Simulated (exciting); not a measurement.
The Cl K edge of atom 3 in SrClF, space group P4/nmm, with 1 Sr at 3.07 Å, 4 Sr at 3.11 Å, 4 F at 3.23 Å and 4 Cl at 3.53 Å (13-fold, site symmetry 4mm), was computed at 2 levels: exchange and screened direct term (singlet BSE) and independent particles. Common settings: exciting, all-electron LAPW+lo, LDA, 3×3×2 shifted k points, 50 conduction bands, |G+q| up to 3 bohr⁻¹, full RPA screening with nempty = 83, Lorentzian half width 0.45 eV.

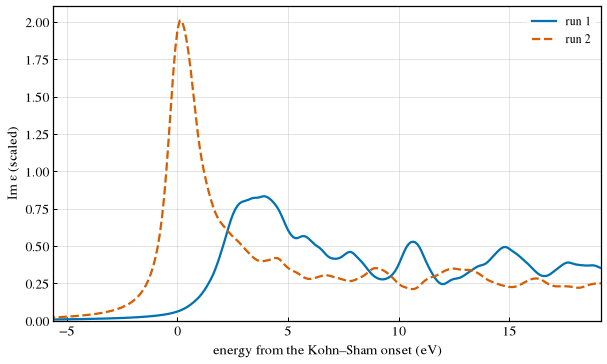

Energy from the Kohn–Sham onset, core level to the lowest empty state found on the meshes used; all runs on one relative scale.

Question: Which run is which, and why?

Run 1: independent particles; highest local maximum in the window at 3.9 eV. Run 2: exchange and screened direct term (singlet BSE); highest local maximum in the window at 0.1 eV. The attractive direct term pulls weight down: the curves pass 0.30 at 1.6 and -1.2 eV in the order of the runs. Fine structure above the first lines is partly noise of the 18-point mesh.

Measured cost of this study's runs, whether or not they are used above (exciting, LDA, LAPW, SrClF, 6 atoms), on shared hosts:

| run | k-mesh | empty bands | hardware | runs | wall time |
| --- | --- | --- | --- | --- | --- |
| SCF | 4×4×2 | – | 4 MPI ranks of Arm Neoverse V1 | 2 | 44 to 48 s each |
| core-level BSE | 3×3×2 | 50 | 4 MPI ranks of Arm Neoverse V1 | 1 | 12 min |
| independent-particle core spectrum, from stored matrix elements | 3×3×2 | 50 | 4 threads of Arm Neoverse V1 | 1 | 1.5 s |

Each time is that of one step. Some steps read the files of earlier runs, which need not all be listed here.

[Hosts, paths, dates, database ids (printed as entryN), source tags and the programs' standing remarks are cut or masked in the printed files.]
